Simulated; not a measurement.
# NaI: from ε₂ to the dielectric constant ε∞

NaI (space group Fm3̄m, No. 225); a = 6.473 Å. The program computed the response with PBE, for independent particles, on a mesh of 10 × 10 × 10 k-points, with Gaussian lines of 0.74 eV full width.

All transitions between bands add to the electrons' share of the dielectric constant, ε∞, each weighted by the inverse of its energy.

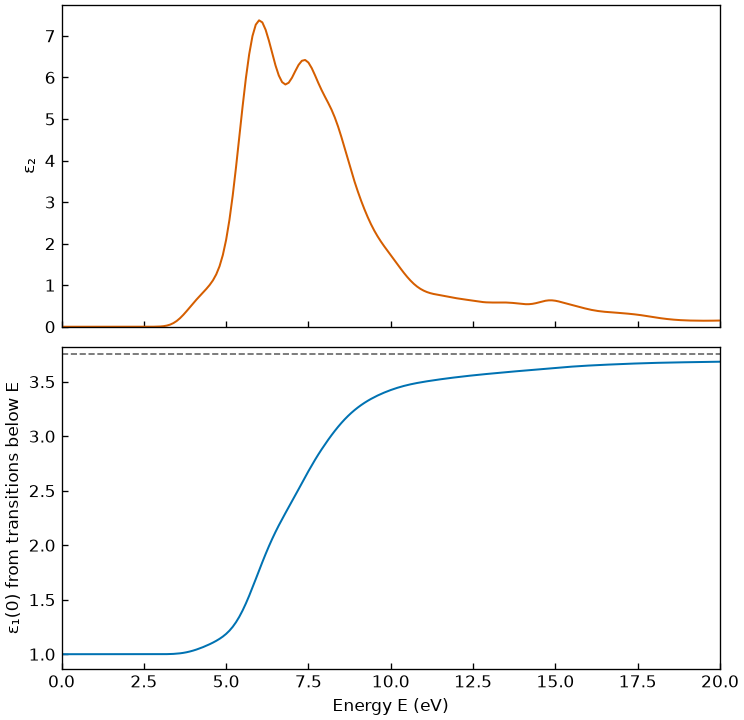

The lower curve adds up the transitions by ε₁(0) = 1 + (2/π) ∫ ε₂(E)/E dE, from zero to the energy on the axis. The dashed line marks where the run's own curve of ε₁ starts, 3.75. Transitions to still higher bands, which that curve lacks, take ε∞ to 3.78. Half of what exceeds 1 is reached at 6.9 eV; transitions above 10 eV add 0.36. The integral ends at 3.68, so a small part comes from transitions beyond the plot. Weighted with E instead of 1/E, the same integral counts electrons: up to 20 eV it comes to 7.9 electrons for each NaI.

Without local fields ε∞ as a rule comes out larger than with them. The attraction between electron and hole is left out; it would move strength to lower energies. PBE as a rule gives too small a gap, and with it too large a dielectric constant. Spin–orbit coupling, sizeable for I, isn't included.

Cost of the run (SCF and optical response, PBE, NaI, 2 atoms, k-mesh 4×4×4, cutoff 420 eV, dense mesh 10×10×10): 2 s of wall time on 16 threads of Arm Neoverse V2, shared host.
